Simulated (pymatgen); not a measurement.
# X-ray and neutron powder patterns of NaFeAs

NaFeAs in the orthorhombic space group Cmcm; a = 3.848 Å, b = 14.498 Å and c = 3.973 Å (computed by DFT). Both patterns were computed from this one structure by kinematic theory, for Cu Kα radiation (1.5418 Å) and neutrons of 2.41 Å (nuclear scattering alone). The axis d doesn’t depend on the wavelength, so lines of the same planes stand at the same place.

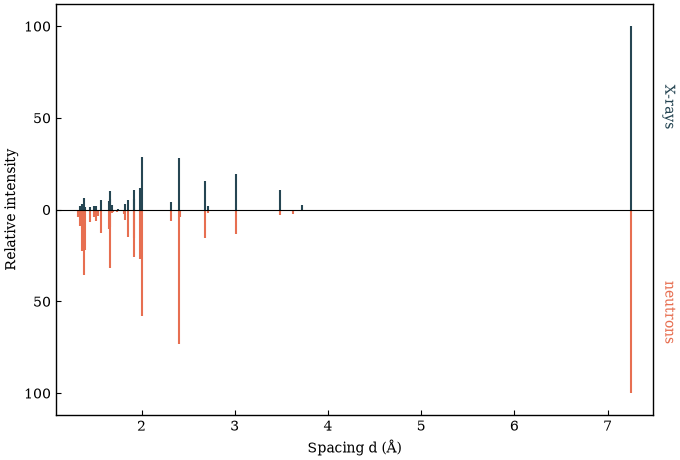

(020), at d = 7.249 Å, is the strongest line with both in the range shown. (131) goes from 28 % with X-rays to 73 % with neutrons. X-rays scatter from electrons, so As with 33 of them outweighs Na with 11, and the atoms' scattering falls off towards small d. Neutrons scatter from nuclei, without such a fall-off, and with scattering lengths that have nothing to do with the number of electrons: 6.6 fm for As, 9.4 fm for Fe and 3.6 fm for Na. The X-ray pattern was computed with B factors of 0.7 to 1.1 Å², the neutron pattern with B factors of 1.0 to 1.9 Å². Both patterns are scaled to their strongest line in the range shown; lines under about 0.5 % are missing. The structure is taken as given: this run doesn't tell whether it is the form that the compound takes at room conditions.

Run times and hardware (pymatgen, NaFeAs), all on 1 thread of Arm Neoverse V1, shared host:

| run | wall time |
| --- | --- |
| X-ray powder pattern | 1.6 s |
| neutron powder pattern | 1.5 s |
